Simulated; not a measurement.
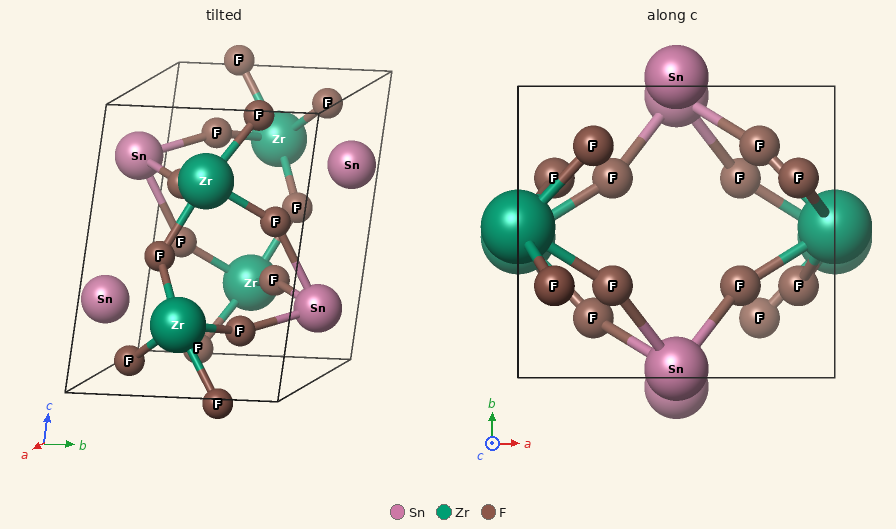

This ball-and-stick model is shown slightly off an axis and along the c axis. One conventional unit cell is framed, with atoms on its boundary repeated. Cell: a = 6.65 Å, b = 5.28 Å, c = 7.43 Å, α = 90.00°, β = 120.40°, γ = 90.00°.

What is drawn is a measured structure from the Crystallography Open Database, scaled to 101.5 % of the listed volume; it hasn't been relaxed. It was the input of a calculation with the program.

**State composition, symmetry and coordination.**

Its composition is ZrSnF$_{6}$. Space group P2/c (No. 13), lattice primitive monoclinic. With Z = 2, the cell contains 2 Zr, 2 Sn, 12 F. About every Sn there are four F at about 2.2 to 2.4 Å. Zr is coordinated by eight F at about 2.0 to 2.3 Å. F takes three kinds of site: 4g with one Sn and one Zr in a bent arrangement (about 2.4 Å to Sn, 2.0 Å to Zr); 4g with two Zr in a bent arrangement at about 2.1 to 2.3 Å; 4g with one Sn and one Zr in a bent arrangement (about 2.2 Å to Sn, 2.1 Å to Zr). Not all metal-metal contacts are counted. The bonds build ZrSnF6 layers parallel to (010).

The calculation used an electronic-structure code, DFT, PAW plane waves, PBE, with a 420 eV plane-wave basis, k-points about 0.26 Å⁻¹ apart, Fermi-Dirac smearing of 0.1 eV, no spin polarisation.

**Is it conducting or gapped at this level?**

An insulator at this level, with a gap of 4.09 eV on the k-mesh.

**List the Bader charges.**

Zr +2.81 e; Sn +1.66 e; F -0.74 e.

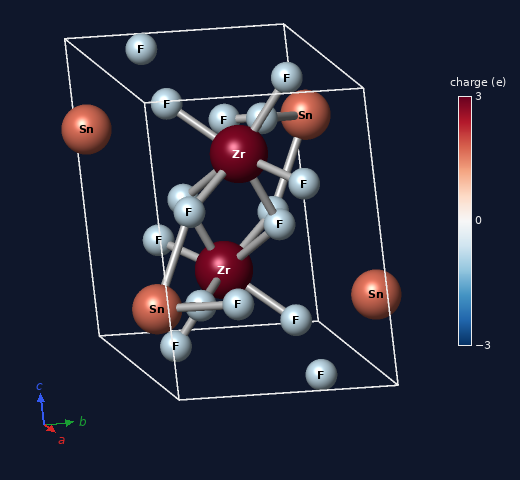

The atoms coloured by those charges. The run's cell of 16 atoms is drawn, so axes and origin can differ from the first picture.

**Is this the optimised geometry for these settings?**

No. The largest force is 0.17 eV/Å, on Sn. The pressure is 2.3 GPa, so the cell would expand.

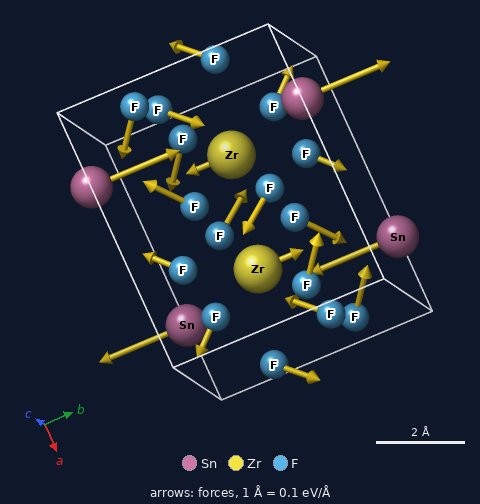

The forces as arrows. The run's cell of 16 atoms is drawn, so axes and origin can differ from the first picture.

The run behind this (16 atoms in its input) took 2.5 min on one thread (processor not recorded). The program was a development build.
